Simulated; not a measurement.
# CH6BClSi: one molecule under many settings, part 2 of 2

Gaussian basis; the settings change from run to run.

### Step 7. r2SCAN50/aug-cc-pVDZ

in.yaml reads:

```yaml
crystal:
  periodic: [false, false, false]
  atoms:
    - {symbol: C, position_ang: [-1.408847, 0.711366, -0.039345]}
    - {symbol: B, position_ang: [-0.468218, -0.507022, -0.229398]}
    - {symbol: Si, position_ang: [1.486989, -0.378382, 0.236392]}
    - {symbol: Cl, position_ang: [2.612559, -1.954019, -0.487014]}
    - {symbol: H, position_ang: [-1.044720, 1.520045, 0.596968]}
    - {symbol: H, position_ang: [-1.497472, 1.128703, -1.058324]}
    - {symbol: H, position_ang: [-2.428702, 0.440116, 0.245537]}
    - {symbol: H, position_ang: [-0.910328, -1.520116, -0.691537]}
    - {symbol: H, position_ang: [1.643323, -0.365040, 1.718615]}
    - {symbol: H, position_ang: [2.098416, 0.873249, -0.289094]}
basis:
  gaussian: {orbitals: aug-cc-pVDZ}
hamiltonian: {xc: {name: r2SCAN50}}
output: {forces: true}
```

Command:

```console
> dft run in.yaml --threads 2 --pin off --events-out ev --progress --plain --max-ram 4352MiB
```

What it wrote, cut to the lines that bear on the results:

```text
Functional definition: r2SCAN50
  name "r2SCAN50"
  cite "Bursch, Neugebauer, Ehlert & Grimme, J. Chem. Phys. 156, 134105 (2022) doi:10.1063/5.0086040"
  cite "Furness, Kaplan, Ning, Perdew & Sun, J. Phys. Chem. Lett. 11, 8208 (2020) doi:10.1021/acs.jpclett.0c02405"
  cite "Furness, Kaplan, Ning, Perdew & Sun, J. Phys. Chem. Lett. 11, 9248 (2020) doi:10.1021/acs.jpclett.0c03077"
  parent r2scan
[...]
1514 factors; integrals over basis functions are off by at most 8.1e-4 eV
[...]
mean field -22209.22613438 eV, -816.1740064843 hartree, gradient 4.6e-5 eV, S^2 0.000000; 0 other end points of the search recorded, 0 dependent functions left out
[...]
reference -22209.22615154 eV, -816.1740071148 hartree; 24, 24 occupied and 130, 130 virtual orbitals, 1514 factors
Total energy: -22209.22615154 eV, -816.1740071148 hartree
Atom 0 at    -1.408847     0.711366    -0.039345 Å, force    -0.047825     0.070247    -0.024815 eV/Å
Atom 1 at    -0.468218    -0.507022    -0.229398 Å, force    -0.068105    -0.020644    -0.032292 eV/Å
Atom 2 at     1.486989    -0.378382     0.236392 Å, force    -0.189086     0.384693     0.190831 eV/Å
Atom 3 at     2.612559    -1.954019    -0.487014 Å, force     0.195896    -0.280290    -0.127267 eV/Å
Atom 4 at    -1.044720     1.520045     0.596968 Å, force    -0.025127    -0.071017    -0.045891 eV/Å
Atom 5 at    -1.497472     1.128703    -1.058324 Å, force     0.019440    -0.041956     0.095609 eV/Å
Atom 6 at    -2.428702     0.440116     0.245537 Å, force     0.096636     0.017965    -0.021223 eV/Å
Atom 7 at    -0.910328    -1.520116    -0.691537 Å, force     0.000189     0.005444     0.003854 eV/Å
Atom 8 at     1.643323    -0.365040     1.718615 Å, force     0.012458    -0.026080    -0.027514 eV/Å
Atom 9 at     2.098416     0.873249    -0.289094 Å, force     0.005523    -0.038363    -0.011290 eV/Å
Dipole moment:    -0.430913     0.343251     0.061770 e Å
```

Wall time 9.5 s (2 threads of Arm Neoverse V1, shared host).

Largest force 0.469 eV/Å, dipole 2.66 D.

### Step 8. B97/aug-cc-pVDZ

Edit in.yaml of step 7 so:

```diff
@@ -15,3 +15,3 @@
   gaussian: {orbitals: aug-cc-pVDZ}
-hamiltonian: {xc: {name: r2SCAN50}}
+hamiltonian: {xc: {name: B97}}
 output: {forces: true}
```

The command is unchanged.

What it wrote, cut to the lines that bear on the results:

```text
Functional definition: B97
  name "B97"
  cite "Becke, J. Chem. Phys. 107, 8554 (1997) doi:10.1063/1.475007"
[...]
      + integral(e_c_pw_opposite_spin*poly(b97_u_opposite, cos0, cos1, cos2))
1514 factors; integrals over basis functions are off by at most 8.1e-4 eV
[...]
mean field -22209.23662049 eV, -816.1743918419 hartree, gradient 3.1e-5 eV, S^2 0.000000; 0 other end points of the search recorded, 0 dependent functions left out
[...]
reference -22209.23667323 eV, -816.1743937800 hartree; 24, 24 occupied and 130, 130 virtual orbitals, 1514 factors
Total energy: -22209.23667323 eV, -816.1743937800 hartree
Atom 0 at    -1.408847     0.711366    -0.039345 Å, force     0.021984    -0.038492     0.049634 eV/Å
Atom 1 at    -0.468218    -0.507022    -0.229398 Å, force     0.029644    -0.088612    -0.016389 eV/Å
Atom 2 at     1.486989    -0.378382     0.236392 Å, force    -0.340758     0.481697     0.216240 eV/Å
Atom 3 at     2.612559    -1.954019    -0.487014 Å, force     0.468031    -0.631109    -0.285202 eV/Å
Atom 4 at    -1.044720     1.520045     0.596968 Å, force     0.081794     0.224723     0.167141 eV/Å
Atom 5 at    -1.497472     1.128703    -1.058324 Å, force    -0.032485     0.115289    -0.250019 eV/Å
Atom 6 at    -2.428702     0.440116     0.245537 Å, force    -0.275178    -0.057671     0.069857 eV/Å
Atom 7 at    -0.910328    -1.520116    -0.691537 Å, force    -0.074442    -0.158764    -0.072526 eV/Å
Atom 8 at     1.643323    -0.365040     1.718615 Å, force     0.031504    -0.000951     0.188258 eV/Å
Atom 9 at     2.098416     0.873249    -0.289094 Å, force     0.089906     0.153891    -0.066994 eV/Å
Dipole moment:    -0.414362     0.334093     0.058046 e Å
```

It took 11 s on 2 threads of Arm Neoverse V1, shared host.

Largest force 0.836 eV/Å, dipole 2.57 D.

### Step 9. r2SCAN0/def2-SVP

This run has relativity set to none.

Edit in.yaml of step 8 so:

```diff
@@ -14,4 +14,4 @@
 basis:
-  gaussian: {orbitals: aug-cc-pVDZ}
-hamiltonian: {xc: {name: B97}}
+  gaussian: {orbitals: def2-SVP}
+hamiltonian: {xc: {name: r2SCAN0}, pseudopotentials: {relativity: none}}
 output: {forces: true}
```

The command is unchanged.

What it wrote, cut to the lines that bear on the results:

```text
Functional definition: r2SCAN0
  name "r2SCAN0"
  cite "Bursch, Neugebauer, Ehlert & Grimme, J. Chem. Phys. 156, 134105 (2022) doi:10.1063/5.0086040"
  cite "Furness, Kaplan, Ning, Perdew & Sun, J. Phys. Chem. Lett. 11, 8208 (2020) doi:10.1021/acs.jpclett.0c02405"
  cite "Furness, Kaplan, Ning, Perdew & Sun, J. Phys. Chem. Lett. 11, 9248 (2020) doi:10.1021/acs.jpclett.0c03077"
  parent r2scan
[...]
926 factors; integrals over basis functions are off by at most 1.1e-3 eV
[...]
mean field -22201.35794096 eV, -815.8848557094 hartree, gradient 2.8e-5 eV, S^2 0.000000; 0 other end points of the search recorded, 0 dependent functions left out
[...]
reference -22201.35794867 eV, -815.8848559926 hartree; 24, 24 occupied and 70, 70 virtual orbitals, 926 factors
Total energy: -22201.35794867 eV, -815.8848559926 hartree
Atom 0 at    -1.408847     0.711366    -0.039345 Å, force     0.022289    -0.008679     0.002135 eV/Å
Atom 1 at    -0.468218    -0.507022    -0.229398 Å, force     0.095219     0.081028     0.021414 eV/Å
Atom 2 at     1.486989    -0.378382     0.236392 Å, force    -0.062585     0.148529     0.083085 eV/Å
Atom 3 at     2.612559    -1.954019    -0.487014 Å, force     0.113661    -0.194682    -0.093479 eV/Å
Atom 4 at    -1.044720     1.520045     0.596968 Å, force     0.045520     0.104969     0.077887 eV/Å
Atom 5 at    -1.497472     1.128703    -1.058324 Å, force     0.001266     0.012322    -0.078396 eV/Å
Atom 6 at    -2.428702     0.440116     0.245537 Å, force    -0.118064    -0.039523     0.028962 eV/Å
Atom 7 at    -0.910328    -1.520116    -0.691537 Å, force    -0.075572    -0.156671    -0.067453 eV/Å
Atom 8 at     1.643323    -0.365040     1.718615 Å, force    -0.012137     0.019519     0.020794 eV/Å
Atom 9 at     2.098416     0.873249    -0.289094 Å, force    -0.009596     0.033188     0.005051 eV/Å
Dipole moment:    -0.439298     0.344334     0.045723 e Å
```

Wall time 3.5 s (2 threads of Arm Neoverse V1, shared host).

Largest force 0.244 eV/Å, dipole 2.69 D.

### Step 10. HSE06/def2-TZVPP

Options: charge +1, multiplicity 2, coordinates scaled by 0.92, D4 dispersion.

in.yaml reads:

```yaml
crystal:
  periodic: [false, false, false]
  atoms:
    - {symbol: C, position_ang: [-1.296139, 0.654456, -0.036198]}
    - {symbol: B, position_ang: [-0.430761, -0.466460, -0.211046]}
    - {symbol: Si, position_ang: [1.368030, -0.348112, 0.217480]}
    - {symbol: Cl, position_ang: [2.403554, -1.797697, -0.448053]}
    - {symbol: H, position_ang: [-0.961142, 1.398442, 0.549210]}
    - {symbol: H, position_ang: [-1.377674, 1.038407, -0.973658]}
    - {symbol: H, position_ang: [-2.234406, 0.404907, 0.225894]}
    - {symbol: H, position_ang: [-0.837502, -1.398507, -0.636214]}
    - {symbol: H, position_ang: [1.511857, -0.335836, 1.581125]}
    - {symbol: H, position_ang: [1.930543, 0.803389, -0.265966]}
basis:
  gaussian: {orbitals: def2-TZVPP}
total_charge: 1
magnetization: {spin_polarized: true, initial_magnetization: 1}
hamiltonian: {xc: {name: HSE06}, dispersion: d4}
output: {forces: true}
```

Same command.

What it wrote:

```text
Functional definition: HSE06
  name "HSE06"
  cite "Heyd, Scuseria & Ernzerhof, J. Chem. Phys. 118, 8207 (2003) doi:10.1063/1.1564060"
  cite "Krukau, Vydrov, Izmaylov & Scuseria, J. Chem. Phys. 125, 224106 (2006) doi:10.1063/1.2404663"
  cite "Heyd & Scuseria, J. Chem. Phys. 120, 7274 (2004) doi:10.1063/1.1668634"
  cite "Ernzerhof & Perdew, J. Chem. Phys. 109, 3313 (1998) doi:10.1063/1.476928"
  cite "Perdew, Burke & Ernzerhof, Phys. Rev. Lett. 77, 3865 (1996) doi:10.1103/PhysRevLett.77.3865"
  parent pbe
  parameter a = 0.25
  parameter omega = 0.11/bohr
  # The whole range is PBE's own exchange, as in plane waves. The composition of these papers is wPBEh.
  exchange = pbe_x - a*pbe_x_sr(omega) + a*exact_x_sr(omega)
  correlation = pbe_c
1319 factors; their error is unknown
110 factors; integrals over basis functions are off by at most 4.6e-7 eV
mean field evaluation 1: about -22177.2100 eV, gradient 5.2e1 eV
mean field evaluation 2: about -22152.9329 eV, gradient 7.6e1 eV
mean field evaluation 4: about -22189.5698 eV, gradient 1.7e1 eV
mean field evaluation 8: about -22191.5139 eV, gradient 2.7e-1 eV
mean field evaluation 16: about -22191.5574 eV, gradient 2.6e-3 eV
mean field -22191.55744834 eV, -815.5246942485 hartree, gradient 4.3e-5 eV, S^2 0.754576; 0 other end points of the search recorded, 0 dependent functions left out
the calculation of the forces begins
reference -22191.55749126 eV, -815.5246958257 hartree; 24, 23 occupied and 206, 207 virtual orbitals, 1319 factors
Total energy: -22191.69882079 eV, -815.5298895903 hartree
Atom 0 at    -1.296139     0.654456    -0.036198 Å, force     1.766472     0.049052     0.929935 eV/Å
Atom 1 at    -0.430761    -0.466460    -0.211046 Å, force    -3.124508    -0.418551    -0.635729 eV/Å
Atom 2 at     1.368030    -0.348112     0.217480 Å, force     2.744339     0.366192     0.662482 eV/Å
Atom 3 at     2.403554    -1.797697    -0.448053 Å, force     1.487295    -2.578784    -1.268414 eV/Å
Atom 4 at    -0.961142     1.398442     0.549210 Å, force     0.919954     3.123722     2.188294 eV/Å
Atom 5 at    -1.377674     1.038407    -0.973658 Å, force    -0.143836     1.387239    -3.482132 eV/Å
Atom 6 at    -2.234406     0.404907     0.225894 Å, force    -3.563700    -1.334326     1.200431 eV/Å
Atom 7 at    -0.837502    -1.398507    -0.636214 Å, force    -0.107761    -2.895336    -1.074921 eV/Å
Atom 8 at     1.511857    -0.335836     1.581125 Å, force    -0.500272    -0.149939     2.843354 eV/Å
Atom 9 at     1.930543     0.803389    -0.265966 Å, force     0.522017     2.450730    -1.363302 eV/Å
Dipole moment:    -0.653026     0.410776     0.062767 e Å
```

Run time: 13 s. Hardware: 2 threads of Arm Neoverse V1, shared host; peak memory 0.79 GiB.

Largest force 3.990 eV/Å, ⟨S²⟩ 0.755.

### Step 11. All runs side by side

| level | charge | multiplicity | geometry | functions | energy (eV) | time |
| --- | --- | --- | --- | --- | --- | --- |
| wB97X-V/def2-TZVP | 1 | 2 | relaxed | 172 | -22199.716 | 30 s |
| wPBEh/x2c-TZVPPall | 0 | 1 | relaxed | 230 | -22260.472 | 7.5 s |
| r2SCANh/def2-mTZVP | 0 | 1 | shaken | 100 | -22203.694 | 3.6 s |
| BHLYP/6-31G* | 0 | 1 | relaxed | 80 | -22210.402 | 2.2 s |
| B97/aug-cc-pVTZ | 0 | 1 | relaxed | 330 | -22210.526 | 24 s |
| r2SCAN50/aug-cc-pVDZ | 0 | 1 | relaxed | 154 | -22209.226 | 9.5 s |
| B97/aug-cc-pVDZ | 0 | 1 | relaxed | 154 | -22209.237 | 11 s |
| r2SCAN0/def2-SVP | 0 | 1 | relaxed | 94 | -22201.358 | 3.5 s |
| HSE06/def2-TZVPP | 1 | 2 | scaled | 230 | -22191.699 | 13 s |

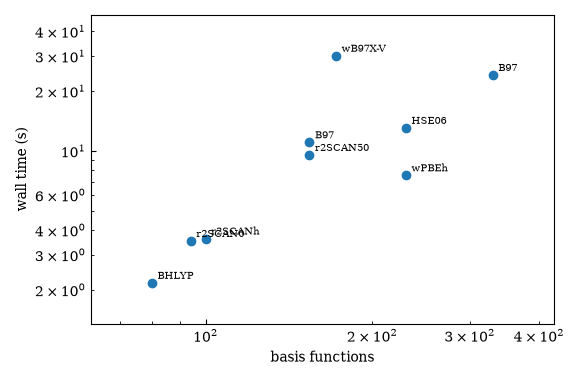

Wall time against the number of basis functions (shared host).

### Step 12. Outcome

The summary covers parts 1 to 2.

```
                                         quantity                    value
                                             runs                        9
                                         quickest      BHLYP/6-31G*, 2.2 s
                                          slowest  wB97X-V/def2-TZVP, 30 s
spread of total energies, same state and geometry                  59.1 eV
                  dipole, same state and geometry           2.49 to 2.96 D
```

What this shows: Run time spans a factor of 14, from BHLYP/6-31G* to wB97X-V/def2-TZVP. The jobs differ in tasks and options as well as level. The totals spread over 59 eV; they can't be compared across methods or bases. Some of these runs are scalar-relativistic and others not, which shifts the totals of all-electron atoms past neon by eV; core potentials, where a basis has them, take the core out of the total altogether. At the PBE0-D4/def2-TZVP geometry and in the same state, runs without warnings or point charges leave forces up to 0.84 eV/Å (B97/aug-cc-pVDZ), against 16.9 eV/Å where the atoms were moved. At that geometry and state the dipole changes by 19 % between the lowest and highest value.
